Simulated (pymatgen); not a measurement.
# Site occupancy in a powder pattern: Ti for Si in SrSi

SrSi, orthorhombic, space group Pnma (No. 62), with a = 8.912 Å, b = 4.046 Å and c = 6.123 Å (computed by DFT). Kinematic patterns for neutrons of 2.52 Å, with 30 % of the Si atoms replaced at random by Ti. Each pattern is scaled to its strongest line.

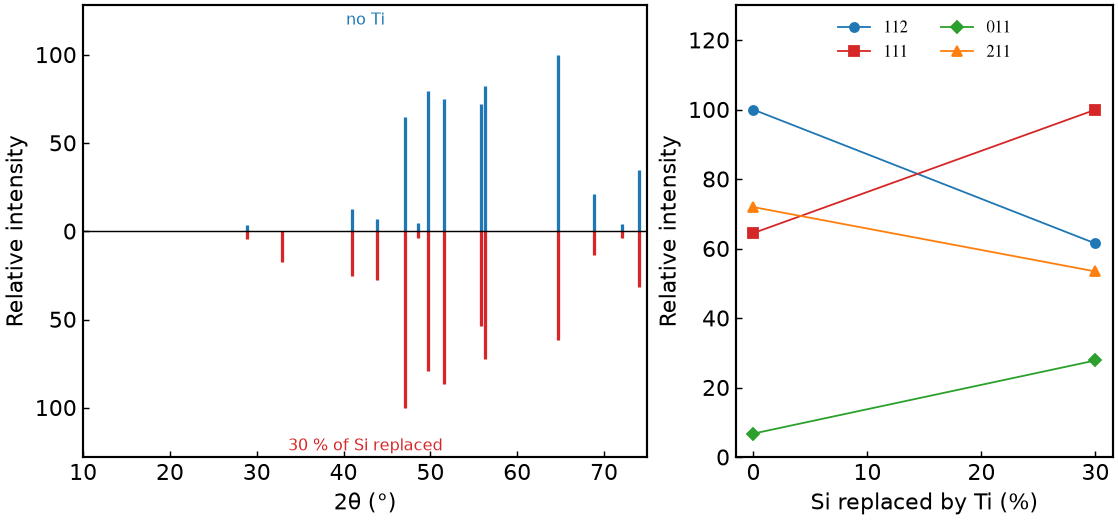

(112) at 64.70° changes most, from 100 % of the strongest line to 61 %. For neutrons Si has a scattering length of 4.1 fm and Ti one of −3.4 fm, so the site's average goes to 1.9 fm. The cell was kept fixed, so the lines stay where they are; in a real solid solution the lattice constants would change too and shift them. The run says nothing on whether this crystal structure is the stable one.

Measured cost of the runs behind these results (pymatgen, neutron powder pattern, SrSi): 2 runs, 1.5 s each, on 1 thread of Arm Neoverse V1, shared host.
